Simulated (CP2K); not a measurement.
# C2H5Br (SMILES CCBr): AM1

What is the vertical singlet–triplet gap of C2H5Br at AM1? 

Program for the calculation: CP2K 2026.2.

7 further runs of the same task are left out: 2 that didn't finish, 5 set aside as unsound or not needed.

**Measured values to compare with.**

NIST CCCBDB quotes, for the gas: dipole moment 2.03 D.

The runs below are set against these values where they give the same quantity.

## (1) Starting point

C2H5Br: 8 atoms, total charge 0, spin state singlet. As SMILES, `CCBr`. The shape is that of a PBE0-D4/def2-TZVP optimisation.

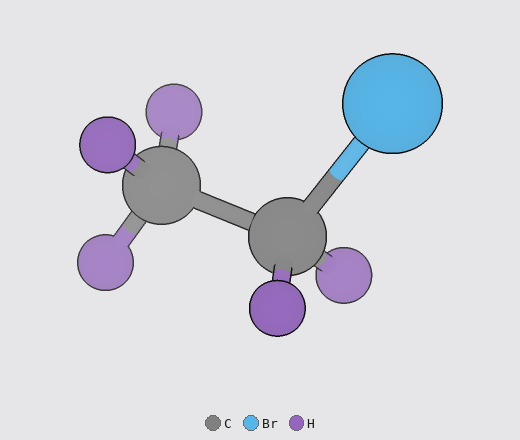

Viewed from a chosen angle; carbon grey, bromine blue, hydrogen purple.

## (2) The energy at AM1

calc.inp reads:

```
&GLOBAL
   PROJECT calc
   RUN_TYPE ENERGY
   PRINT_LEVEL MEDIUM
&END GLOBAL
&FORCE_EVAL
   METHOD QUICKSTEP
   &DFT
      &QS
         METHOD AM1
         EPS_DEFAULT 1.0E-10
         &SE
            &COULOMB
               CUTOFF [angstrom] 50
               RC_RANGE [angstrom] 0
            &END COULOMB
            &EXCHANGE
               CUTOFF [angstrom] 50
               RC_RANGE [angstrom] 0
            &END EXCHANGE
         &END SE
      &END QS
      &POISSON
         PERIODIC NONE
         POISSON_SOLVER ANALYTIC
      &END POISSON
      # self-consistent field
      &SCF
         SCF_GUESS ATOMIC
         EPS_SCF 1.0E-06
         MAX_SCF 150
         ADDED_MOS 2
         &DIAGONALIZATION
            ALGORITHM STANDARD
         &END DIAGONALIZATION
         &MIXING
            METHOD DIRECT_P_MIXING
            ALPHA 0.4
         &END MIXING
      &END SCF
      &PRINT
         &MOMENTS
            PERIODIC F
            REFERENCE COM
            MAX_MOMENT 1
         &END MOMENTS
         &MO ON
            ENERGIES T
            OCCUPATION_NUMBERS T
            NDIGITS 6
            &EACH
               QS_SCF 0
            &END EACH
            ADD_LAST NUMERIC
         &END MO
         &HIRSHFELD OFF
         &END HIRSHFELD
      &END PRINT
   &END DFT
   &SUBSYS
      &CELL
         ABC 11.4 10.7 10.2
         PERIODIC NONE
      &END CELL
      &COORD
         C     -0.429100     0.590100    -0.328800
         C      0.243000    -0.639200     0.222500
         Br     1.994500    -0.223400     0.972400
         H     -1.406200     0.316400    -0.739300
         H      0.162900     1.040400    -1.126700
         H     -0.582800     1.339300     0.449000
         H      0.428800    -1.390300    -0.542500
         H     -0.318900    -1.090600     1.037600
      &END COORD
      &TOPOLOGY
         &CENTER_COORDINATES
         &END CENTER_COORDINATES
      &END TOPOLOGY
   &END SUBSYS
&END FORCE_EVAL
```

Launch:

```
$ OMP_NUM_THREADS=1 cp2k.psmp -i calc.inp -o calc.out
```

What it wrote:

```text
CP2K| version string:                                       CP2K version 2026.2
[...]
 GLOBAL| Method name                                                        CP2K
[...]
 GLOBAL| Run type                                                         ENERGY
[...]
                             - Atoms:                                          8
[...]
                             - Spherical basis functions:                     17
[...]
 Number of electrons:                                                         20
[...]
     1 P_Mix/Diag. 0.40E+00    0.0     0.71125784       -20.4223848791 -2.04E+01
[...]
    17 DIIS/Diag.  0.11E-06    0.0     0.00000027       -24.9420284255 -1.69E-12
  *** SCF run converged in    17 steps ***
  Core-core repulsion energy [eV]:                            983.46644256488469
  Core Hamiltonian energy [eV]:                             -1079.07938572941930
  Two-electron integral energy [eV]:                        -1166.18833296509251
  Electronic energy [eV]:                                   -1662.17355221196567
  Total energy [eV]:                                         -678.70710964708098
  Atomic reference energy [eV]:                               678.20525232852879
  Heat of formation [kcal/mol]:                               -11.57310561619482
[...]
 SE_DIPOLE| Moment [Debye]          1.54961470       0.22433719       0.69073280
 SE_DIPOLE| Derivative [a.u.]       0.00000000       0.00000000       0.00000000
 ENERGY| Total FORCE_EVAL ( QS ) energy [hartree]            -24.942028425487578
[...]
```

Run time: 0.28 s. Hardware: 1 thread of Arm Neoverse V1, shared host.

## (3) The triplet

gas.inp reads:

```
&GLOBAL
    PROJECT gas
    RUN_TYPE ENERGY
    PRINT_LEVEL MEDIUM
&END GLOBAL

&FORCE_EVAL
    METHOD QS
    &DFT
        CHARGE 0
        MULTIPLICITY 3
        LSD T
        ! Quickstep
        &QS
            METHOD AM1
            EPS_DEFAULT 1.0E-10
            &SE
                &COULOMB
                    CUTOFF [angstrom] 50
                    RC_RANGE [angstrom] 0
                &END COULOMB
                &EXCHANGE
                    CUTOFF [angstrom] 50
                    RC_RANGE [angstrom] 0
                &END EXCHANGE
            &END SE
        &END QS
        &POISSON
            PERIODIC NONE
            POISSON_SOLVER ANALYTIC
        &END POISSON
        ! SCF settings
        &SCF
            SCF_GUESS ATOMIC
            EPS_SCF 1.0E-06
            MAX_SCF 150
            ADDED_MOS 2
            &DIAGONALIZATION
                ALGORITHM STANDARD
            &END DIAGONALIZATION
            &MIXING
                METHOD DIRECT_P_MIXING
                ALPHA 0.4
            &END MIXING
        &END SCF
        &PRINT
            &MOMENTS
                PERIODIC F
                REFERENCE COM
                MAX_MOMENT 1
            &END MOMENTS
            &MO ON
                ENERGIES T
                OCCUPATION_NUMBERS T
                NDIGITS 6
                &EACH
                    QS_SCF 0
                &END EACH
                ADD_LAST NUMERIC
            &END MO
            &HIRSHFELD OFF
            &END HIRSHFELD
        &END PRINT
    &END DFT
    &SUBSYS
        ! vacuum box
        &CELL
            ABC [angstrom] 11.4 10.7 10.2
            PERIODIC NONE
        &END CELL
        &COORD
            C     -0.429100     0.590100    -0.328800
            C      0.243000    -0.639200     0.222500
            Br     1.994500    -0.223400     0.972400
            H     -1.406200     0.316400    -0.739300
            H      0.162900     1.040400    -1.126700
            H     -0.582800     1.339300     0.449000
            H      0.428800    -1.390300    -0.542500
            H     -0.318900    -1.090600     1.037600
        &END COORD
        &TOPOLOGY
            &CENTER_COORDINATES
            &END CENTER_COORDINATES
        &END TOPOLOGY
    &END SUBSYS
&END FORCE_EVAL
```

Launch:

```
$ OMP_NUM_THREADS=1 cp2k.psmp gas.inp > gas.out
```

What it wrote:

```text
CP2K| version string:                                       CP2K version 2026.2
[...]
 GLOBAL| Method name                                                        CP2K
[...]
 GLOBAL| Run type                                                         ENERGY
[...]
                             - Atoms:                                          8
[...]
                             - Spherical basis functions:                     17
[...]
 Number of electrons:                                                         11
[...]
     1 P_Mix/Diag. 0.40E+00    0.0     0.38489031       -20.4223848791 -2.04E+01
[...]
    22 DIIS/Diag.  0.33E-06    0.0     0.00000094       -24.8349397989 -3.62E-11
  *** SCF run converged in    22 steps ***
  Core-core repulsion energy [eV]:                            983.46644256488469
  Core Hamiltonian energy [eV]:                             -1061.50647437810653
  Two-electron integral energy [eV]:                        -1195.50609622027650
  Electronic energy [eV]:                                   -1659.25952248824478
  Total energy [eV]:                                         -675.79307992335998
  Atomic reference energy [eV]:                               678.20525232852879
  Heat of formation [kcal/mol]:                                55.62602153542086
[...]
 SE_DIPOLE| Moment [Debye]         -1.10375336      -0.04256524      -0.51413439
 SE_DIPOLE| Derivative [a.u.]       0.00000000       0.00000000       0.00000000
 ENERGY| Total FORCE_EVAL ( QS ) energy [hartree]            -24.834939798937672
[...]
```

It took 0.3 s on 1 thread of Arm Neoverse V1, shared host.

## (4) Summary of results

At AM1:

| quantity | value |
| --- | --- |
| singlet: total energy | -24.94203 Eh |
| singlet: dipole moment | 1.71 D |
| singlet: HOMO energy | -10.72 eV |
| singlet: LUMO energy | 0.73 eV |
| singlet: HOMO–LUMO gap | 11.45 eV |
| singlet: heat of formation | -11.6 kcal/mol |
| triplet: total energy | -24.83494 Eh |
| triplet: dipole moment | 1.22 D |
| triplet: HOMO energy (highest over α and β) | -7.77 eV |
| triplet: LUMO energy (lowest over α and β) | -2.29 eV |
| triplet: heat of formation | 55.6 kcal/mol |
| vertical energy of the triplet above the singlet | 2.914 eV |

In words: At this shape the triplet lies 2.91 eV (67 kcal/mol) above the singlet. Experiment gives 2.03 D for the dipole moment (NIST CCCBDB), so the computed value is 0.32 D (16 %) too low.
